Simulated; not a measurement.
Input file:

```
crystal:
  lattice:
    - [-1.5080001529, 1.5080001529, 2.1072499549]
    - [1.5080001529, -1.5080001529, 2.1072499549]
    - [1.5080001529, 1.5080001529, -2.1072499549]
  atoms:
    - { symbol: Co, position: [0.0, 0.0, 0.0], spin: 2.0 }
    - { symbol: O, position: [0.5, 0.5, 0.0] }
magnetization:
  spin_polarized: true
kpoints:
  mp_grid: { grid: [13, 13, 15] }
  band_path:
    path:
      - [0.0, 0.0, 0.0]
      - [0.0, 0.0, 0.5]
      - [0.25, 0.25, 0.25]
      - [0.0, 0.5, 0.0]
      - [0.0, 0.0, 0.0]
      - [0.5, 0.5, -0.5]
      - [0.3780296839, 0.6219703161, -0.3780296839]
      - [-0.3780296839, 0.3780296839, 0.3780296839]
      - [0.0, 0.0, 0.0]
    npoints: 14
scf:
  occupations: { method: fermi_dirac, width: 0.03 }
hamiltonian:
  xc: lda
  pseudopotentials: { kind: paw }
output:
  forces: true
  stress: true
  eigenvalues: true
  efg: { contact_densities: true }
  populations: true
  bader: true
  dos: { projected: true, de: 0.2, e_range: [-14, 8] }
  write_density: true
  write_potential: true
  elf: true
  volumetric_format: npy
```

Run with:

```sh
dft run input.yaml --threads 1 --pin off --max-ram 3072MiB --backend cpu --events-out ev --progress --plain --runs-dir out
```

Below, planes, directions and counts refer to the conventional cell (a = 3.02 Å, b = 3.02 Å, c = 4.21 Å, α = 90.00°, β = 90.00°, γ = 90.00°).

Space group I4/mmm; computed pressure about −18 GPa in this cell; spin-polarised.

The calculation used DFT, LDA, PAW with the program's default frozen-core files, scalar-relativistic.

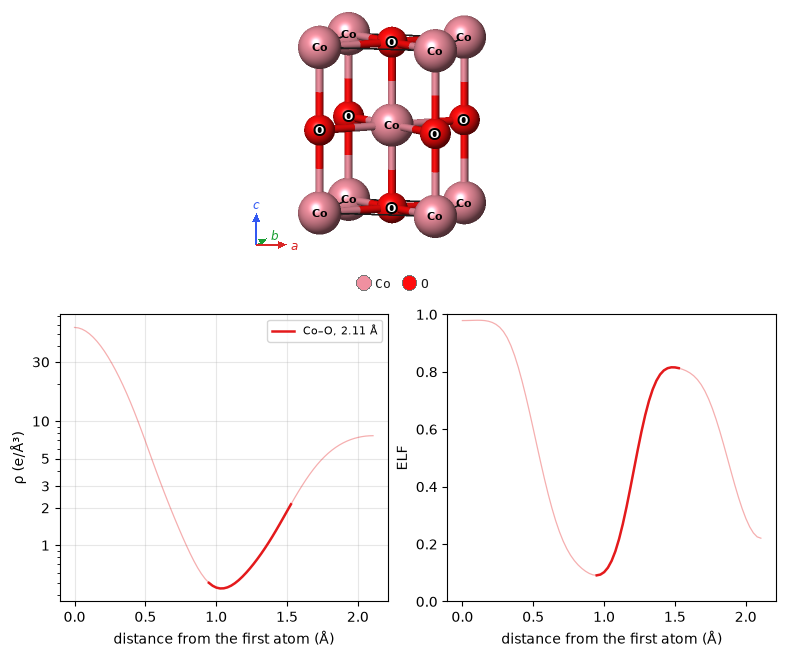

CoO. Valence charge density (pseudo) and electron localisation function along straight lines between neighbouring atoms. Thin, pale parts lie inside the atomic spheres. The structure is drawn too.

In a PAW calculation such maps are meaningful between the atoms, not at the nuclei.

What can be read from the curves?

Co–O (2.11 Å): ρ is about 0.45 e/Å³ halfway; the ELF peaks at about 0.80 in the valence shell of O, 0.6 Å from its nucleus, and is about 0.15 at the midpoint; no shared electron pair shows on this line.

Cost: the run behind this (2 atoms in its input) took 54 s of wall time on one thread of Intel Xeon Platinum 8488C (Sapphire Rapids), with a peak memory of 0.7 GiB. The host was shared, and the program was a development build.
